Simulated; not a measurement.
# Magnetic order in a calculation of GdTiGe

GdTiGe (space group P4/nmm, No. 129). Collinear spins, PBEsol+U. Red arrows stand for moments up, blue ones for moments down; the arrows' direction in space is only a way to draw them. Other atoms are drawn small. Thin lines mark a cell that repeats in the calculation.

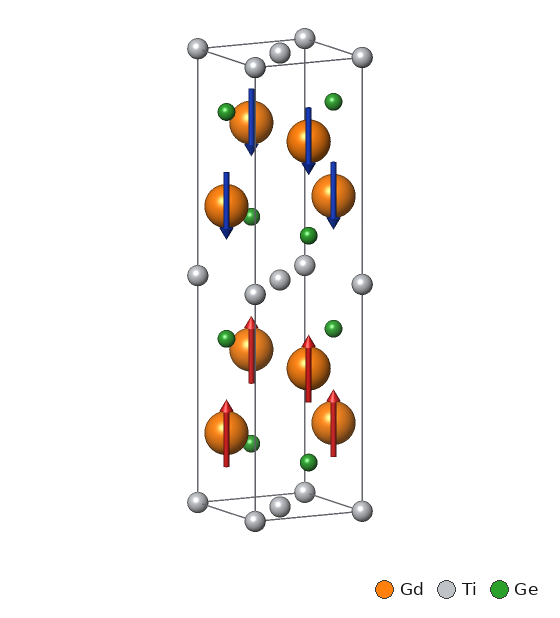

The Gd atoms carry 7.24 μB each, as the program attributes them to the atoms. Counted once each, as many moments point up as down, so the order is antiferromagnetic; the picture shows some atoms more than once. Seen from any one Gd atom, all four Gd at 3.71 Å are parallel; all four Gd at 4.07 Å are parallel; all four Gd at 5.75 Å are parallel; all four Gd at 6.10 Å are antiparallel. One run doesn't tell whether another order has a lower energy.

Run time: 7.6 min on 4 threads of Intel Xeon Platinum 8375C at 2.90GHz (Ice Lake), shared host (SCF and magnetic anisotropy, from a saved state, PBEsol+U, spin-polarised, GdTiGe, 12 atoms, k-mesh 8×8×3, cutoff 420 eV). The earlier runs whose files it reads are not counted.
